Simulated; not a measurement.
**Pt on InAs (100)**

The task, for InAs: find where and how strongly Pt adsorbs.

The COD entry's cell or inner coordinates are ideal or old and differ from later refinements, so a difference from it is no clean test against experiment.

Method: DFT PBEsol, scalar-relativistic, plane waves, PAW.

3 further runs of the same task are left out: 2 that didn't finish, 1 set aside as unsound or not needed.

### 1 The system as given

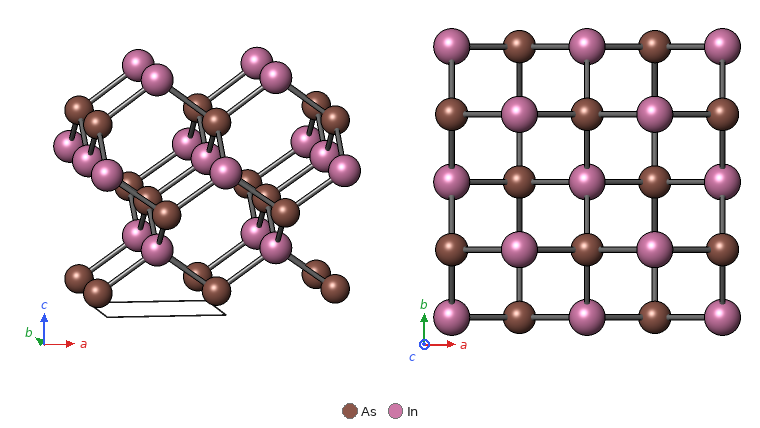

The starting structure, seen from the side (left, normal up) and from above (right) (arsenic brown, indium pink; 2×2 surface cells, with atoms on the cell's edges repeated; the outline under the slab is one cell, and the vacuum is left out).

Structure file:

```
CELL_PARAMETERS angstrom
4.30449 0.00000 0.00000
0.00000 4.30449 0.00000
0.00000 0.00000 24.60933
ATOMIC_POSITIONS crystal
As 0.00000 0.50000 0.34540
In 0.50000 0.50000 0.40724
As 0.50000 0.00000 0.46908
In 0.00000 0.00000 0.52921
As 0.00000 0.50000 0.59276
In 0.50000 0.50000 0.65685
```

Planes are indexed in the bulk's conventional cell (F-43m (No. 216)), a = 6.087 Å, b = 6.087 Å, c = 6.087 Å, α = 90.00°, β = 90.00°, γ = 90.00°.

It is a (100) slab, 7.6 Å thick as cut, with 17 Å of vacuum; its outer planes are In (top) and As (bottom). An earlier relaxation, lower half held, gave -31013.2389 eV, work function 4.34 eV (top face), 5.74 eV (bottom face), dipole along +c 0.144 e·Å per cell.

### 2 Start: Pt, top (In)

The input, input.yaml:

```yaml
crystal:
  lattice:
    - [4.3044884345, 0.0, 0.0]
    - [0.0, 4.3044884345, 0.0]
    - [0.0, 0.0, 26.609332404]
  atoms:
    - { symbol: As, position: [0.0, 0.5, 0.3194368002] }
    - { symbol: In, position: [0.5, 0.5, 0.3766297601] }
    - { symbol: As, position: [0.5, 0.0, 0.43382272] }
    - { symbol: In, position: [0.0, 0.0, 0.4894380323] }
    - { symbol: As, position: [0.0, 0.5, 0.5482065611] }
    - { symbol: In, position: [0.5, 0.5, 0.6074784772] }
    - { symbol: Pt, position: [0.5, 0.5, 0.7119531012] }
basis:
  ecutwfc: 420
kpoints:
  mp_grid: { grid: [7, 7, 1] }
hamiltonian:
  xc: pbesol
scf:
  occupations: { method: gaussian, width: 0.1 }
output:
  forces: true
  eigenvalues: true
  write_density: true
  write_potential: true
  elf: true
  volumetric_format: npy
relax:
  adjacent_minimum: "off"
  f_tol: 0.03
  max_steps: 70
  constraints: [{ sites: [0, 1, 2] }]
efield:
  axis: 3
  dipole_correction: true
  ramp_width: 0.04
```

Command:

```sh
> dft run input.yaml --threads 2 --pin off --max-ram 5120MiB --backend cpu --events-out ev --progress --plain --runs-dir out
```

Output, shortened:

```text
Warning: RAYON_NUM_THREADS=2 ignored (pool sized by the plan → 2); use --threads N
[...]
Pseudopotentials: kind: paw
Pseudopotential: As, paw, valence charge 15, recommended cutoff 420 eV (normal), As.paw
Pseudopotential: In, paw, valence charge 13, recommended cutoff 420 eV (normal), In.paw
Pseudopotential: Pt, paw, valence charge 18, recommended cutoff 420 eV (normal), Pt.paw
Functional definition: PBEsol
[...]
Crystal: 7 atoms, lattice volume = 493.034 Å³
Basis set: ecut = 420 eV, 9593 PW (Γ), exchange–correlation on 60×60×360 points (8 copies of the dense FFT grid, shifted against one another)
Bands: 62, of which v1, the nominal top of the filled ones, is band 51 counted from 1 (50 counted from 0)
Symmetry: 4 space group operations
Space group: Pmm2 (ITA 25), of the structure as read, at distance tolerance 7.9e-5 Å
k-points: 16 of 49
[...]
SCF iter   1: F=—  HF=-43394.031009 eV  |F-HF|=—  |Δ(HF+E_count)|=         —  Δρ=1.25e-2  dr2=8.88e0  ethr=1.77e-3  p=0.026 e·Å  D=9.43e-3 V/Å  ΔV_dip=-0.25 eV  dr2_dipole=5.21e0  V_vac-E_F(+/−)=5.22/5.47 eV  ⟨swp⟩=7.3  Hψ=3973  notcnv=0  defer=2
[...]
relax step   1: F+E_penalty+E_count = -43393.77907040 eV  Δ(F+E_penalty+E_count) = +0.000e0 eV  max|allowed force component| = 2.154e0 eV/Å  Δτ_max = 0.0000 Å  (11 SCF iters, dr2 threshold 2.25e-5 eV, accepted)
[...]
relax step   5: F+E_penalty+E_count = -43394.25017607 eV  Δ(F+E_penalty+E_count) = -3.791e-3 eV  max|allowed force component| = 1.802e-2 eV/Å  Δτ_max = 0.0759 Å  (8 SCF iters, dr2 threshold 1.03e-6 eV, accepted)
[...]
WARN: The output density's exchange-correlation potential varies sharply where the density is thin. Do not read a vacuum level from v_tot or v_xc, or from such a field of the output density. On a cell that repeats whose density bears no net charge and no dipole along the vacuum's axis use [...]
SCF converged after 4 iterations
Free energy (F): -43394.250177 eV
[...]
E sigma→0 (E₀):  -43394.227695 eV
Entropy (-TS):   -0.044963 eV (-6.423 meV/atom)
Fermi energy:    -0.253664 eV
Dipole field:    D = 0.029314 V/Å  (p = 0.079871 e·Å, saw-weighted, corrected)
Work function:   Φ+ = 5.0477 eV   Φ− = 5.8277 eV
Levels:          The Fermi level and band energies are counted from a zero that moves with the ramp; work functions are not
[...]
--- Forces (eV/Å), atoms counted from 1 ---
  atom   1  As     0.00000000     0.00000000     0.08286599
  atom   2  In     0.00000000     0.00000000    -0.30846101
  atom   3  As     0.00000000     0.00000000     0.22131362
  atom   4  In     0.00000000     0.00000000    -0.01796177
  atom   5  As     0.00000000     0.00000000     0.01282499
  atom   6  In     0.00000000     0.00000000     0.00852981
  atom   7  Pt     0.00000000     0.00000000     0.00088811
[...]
--- Band table (eV; the first three rows and the last of 16) ---
[...]
--- Relaxed structure (6 steps of the walk, 5 accepted, 0 SCFs on fresh bases) ---
  F+E_penalty+E_count = -43394.25017680 eV   max|allowed force component| = 1.796e-2 eV/Å
  atoms:
    - { symbol: As, position: [0.0, 0.5, 0.3194368002] }
    - { symbol: In, position: [0.5, 0.5, 0.37662976010000004] }
    - { symbol: As, position: [0.5, 0.0, 0.43382272] }
    - { symbol: In, position: [0.0, 0.0, 0.49003810849603474] }
    - { symbol: As, position: [0.0, 0.5, 0.5487745750185906] }
    - { symbol: In, position: [0.5, 0.5, 0.6060069749170497] }
    - { symbol: Pt, position: [0.5, 0.5, 0.6980025934753731] }
```

Wall time 81 s (2 threads of Intel Xeon 6975P-C (Granite Rapids), shared host); peak memory 0.98 GiB.

The steps of the relaxation:

| step | E - E(step 1) (eV/cell) | largest force component (eV/Å) |
| --- | --- | --- |
| 1 | 0.0000 | 2.1542 |
| 2 | -0.4280 | 0.8270 |
| 3 | -0.4245 | 1.2437 |
| 4 | -0.4673 | 0.1283 |
| 5 | -0.4711 | 0.0180 |
| 6 | -0.4711 | 0.0180 |

Step 1 is the start. Step 3 was tried and not accepted.

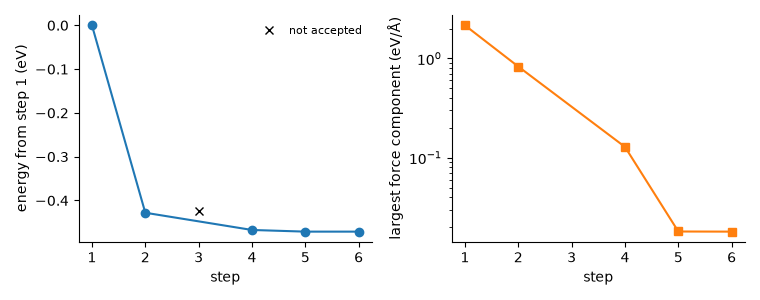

Energy and largest force along the relaxation.

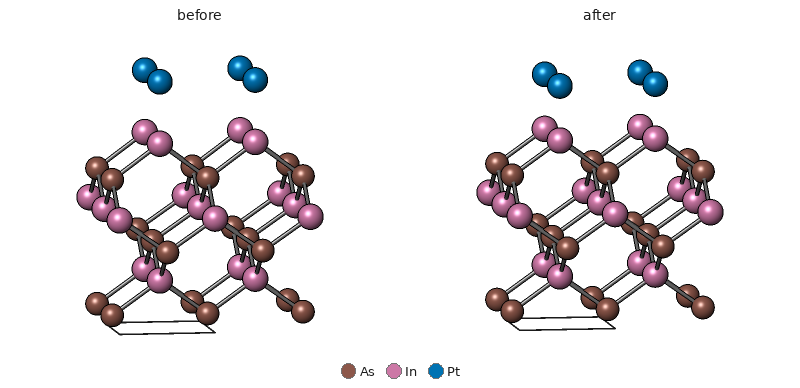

Before and after, at one scale.

The cell repeats along c, and a dipole correction in the vacuum removes the field between the copies.

Atoms 1, 2, 3, counted from 1, stay fixed.

This gives work function 5.05 eV (top face), 5.83 eV (bottom face); dipole along +c 0.080 e·Å per cell.

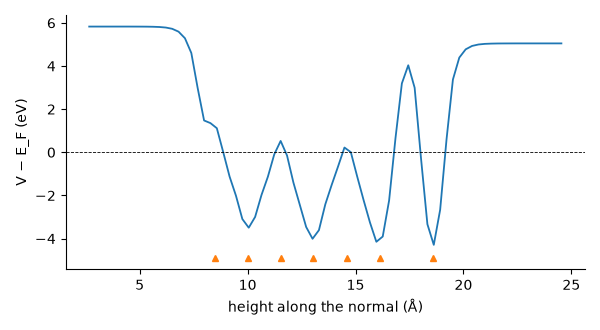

Plane-averaged electrostatic potential energy of an electron across the slab, counted from the Fermi level; triangles mark the atomic planes. The flat parts are the vacuum levels.

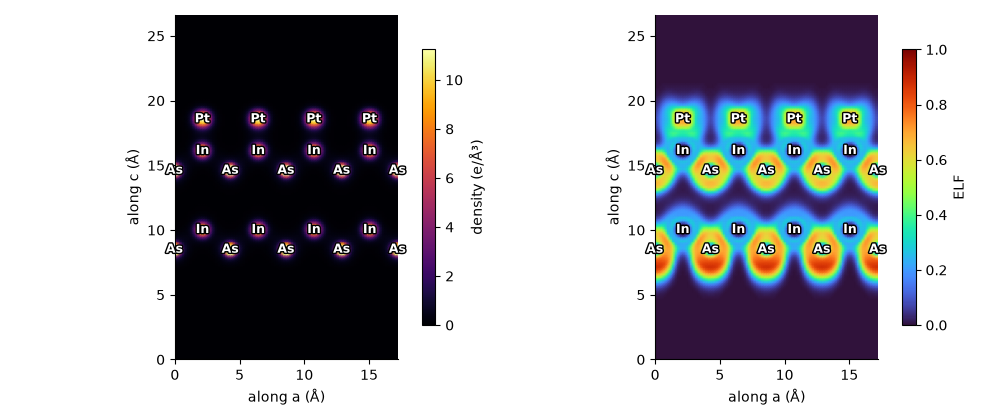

Density (left) and ELF (right) in a lattice plane of the grid's cell (edges 4.30 and 26.61 Å, at 0.500 of the third edge), which holds As and In and Pt. Only atoms in the plane are labelled; the density scale stops at 11.24 e/Å³. Both are smooth fields of the valence electrons: close to the nuclei they are not physical.

The highest ELF values outside the cores: 0.88 beside As, off the lines to its neighbours, 1.4 Å from As; 0.74 on the As–In line, 1.1 Å from As.

### 3 Changing settings: hubbard.sites [{species: Pt, l: d, u_eff: 1.0}], hubbard.double_counting fll, mixing.algorithm broyden, mixing.beta 0.3, mixing.ndim 16

The input, input.yaml:

```yaml
crystal:
  lattice:
    - [4.3044884345, 0.0, 0.0]
    - [0.0, 4.3044884345, 0.0]
    - [0.0, 0.0, 26.609332404]
  atoms:
    - { symbol: As, position: [0.0, 0.5, 0.3194368002] }
    - { symbol: In, position: [0.5, 0.5, 0.3766297601] }
    - { symbol: As, position: [0.5, 0.0, 0.43382272] }
    - { symbol: In, position: [0.0, 0.0, 0.4900381085] }
    - { symbol: As, position: [0.0, 0.5, 0.548774575] }
    - { symbol: In, position: [0.5, 0.5, 0.6060069749] }
    - { symbol: Pt, position: [0.5, 0.5, 0.6980025935] }
basis:
  ecutwfc: 420
kpoints:
  mp_grid: { grid: [7, 7, 1] }
hamiltonian:
  xc: pbesol
  hubbard: { sites: [{ species: Pt, l: d, u_eff: 1.0 }], double_counting: fll }
scf:
  occupations: { method: gaussian, width: 0.1 }
  mixing: { algorithm: broyden, beta: 0.3, ndim: 16 }
output:
  forces: true
  eigenvalues: true
efield:
  axis: 3
  dipole_correction: true
  ramp_width: 0.04
```

Command:

```sh
> dft run input.yaml --threads 2 --pin off --max-ram 5120MiB --backend cpu --events-out ev --progress --plain --runs-dir out
```

Output, shortened:

```text
Warning: RAYON_NUM_THREADS=2 ignored (pool sized by the plan → 2); use --threads N
As: projections on atomic orbitals take those of the free atom [Ar] 3d10 4s2 4p3, of charge +0.00 (hamiltonian.pseudopotentials.projection_atoms); the dataset's partial waves leave at most 1.7e-6 of an orbital's norm unspanned inside its sphere
In: projections on atomic orbitals take those of the free atom [Kr] 4d10 5s2 5p1, of charge +0.00 (hamiltonian.pseudopotentials.projection_atoms); the dataset's partial waves leave at most 3.8e-6 of an orbital's norm unspanned inside its sphere
Pt: projections on atomic orbitals take those of the free atom [Kr 4d10 4f14] 5s2 5p6 5d9 6s1, of charge +0.00 (hamiltonian.pseudopotentials.projection_atoms); the dataset's partial waves leave at most 9.1e-5 of an orbital's norm unspanned inside its sphere
[...]
[... 1 set-up line as earlier in the session ...]
[...]
Free energy (F): -43393.920149 eV
[...]
E sigma→0 (E₀):  -43393.898969 eV
Entropy (-TS):   -0.042359 eV (-6.051 meV/atom)
Fermi energy:    -0.309339 eV
Dipole field:    D = 0.024246 V/Å  (p = 0.066062 e·Å, saw-weighted, corrected)
Work function:   Φ+ = 5.1829 eV   Φ− = 5.8280 eV
Levels:          The Fermi level and band energies are counted from a zero that moves with the ramp; work functions are not
[...]
--- Forces (eV/Å), atoms counted from 1 ---
  atom   1  As     0.00000000     0.00000000     0.08747442
  atom   2  In     0.00000000     0.00000000    -0.31131137
  atom   3  As     0.00000000     0.00000000     0.21885232
  atom   4  In     0.00000000     0.00000000    -0.02158188
  atom   5  As     0.00000000     0.00000000     0.00320373
  atom   6  In     0.00000000     0.00000000     0.02951499
  atom   7  Pt     0.00000000     0.00000000    -0.00619751
[...]
--- Band table (eV; the first three rows and the last of 16) ---
[...]
Occupation matrices written to <dir>
```

It took 20 s on 2 threads of Intel Xeon 6975P-C (Granite Rapids), shared host; peak memory 1.1 GiB.

```csv
run,ending,energy change,gap (eV),force (eV/Å),cycles,time
step 2,converged,0,0.00,0.31,-,81 s
variant,converged,+47.1 meV/atom (Hubbard term changed: no physical gain or loss),0.00,0.31,21,20 s
```

Changing the Hubbard U, double counting of the Hubbard term and mixing moves the energy by +47.1 meV/atom. Mixing only sets the path, so the shift comes from the other change. The U term adds an energy of its own, so the shift says nothing about which run is better.

(Continued in part 2 of 2.)
